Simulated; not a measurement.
# Which axis? Three views of Mo₂C

Mo₂C, orthorhombic, space group Pbcn (No. 60), a = 4.719 Å, b = 6.035 Å and c = 5.199 Å. Cell and atoms were relaxed with r²SCAN with rVV10 dispersion.

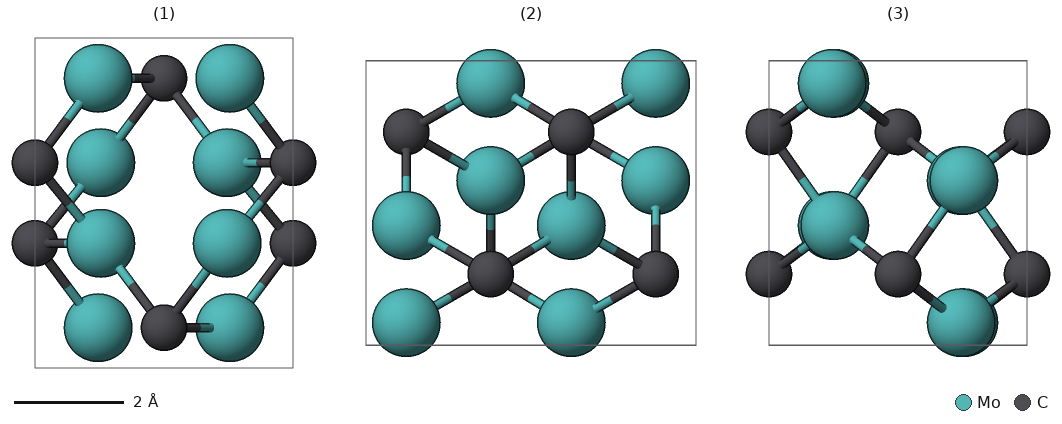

## Read from the plot

1. Panel (1) looks down which axis?
2. Panel (2) looks down which axis?
3. Panel (3) looks down which axis?

## Answers

1. Down c: its outline is spanned by a and b (4.72 by 6.04 Å), which the scale bar confirms.
2. Down a: its outline is spanned by b and c (6.04 by 5.20 Å), which the scale bar confirms.
3. Down b: its outline is spanned by a and c (4.72 by 5.20 Å), which the scale bar confirms.

Cost of the run (cell relaxation, r2SCAN+rVV10, Mo2C, 12 atoms, k-mesh 6×6×6, cutoff 500 eV): 2.6 min of wall time on 4 threads of Arm Neoverse V2, shared host.
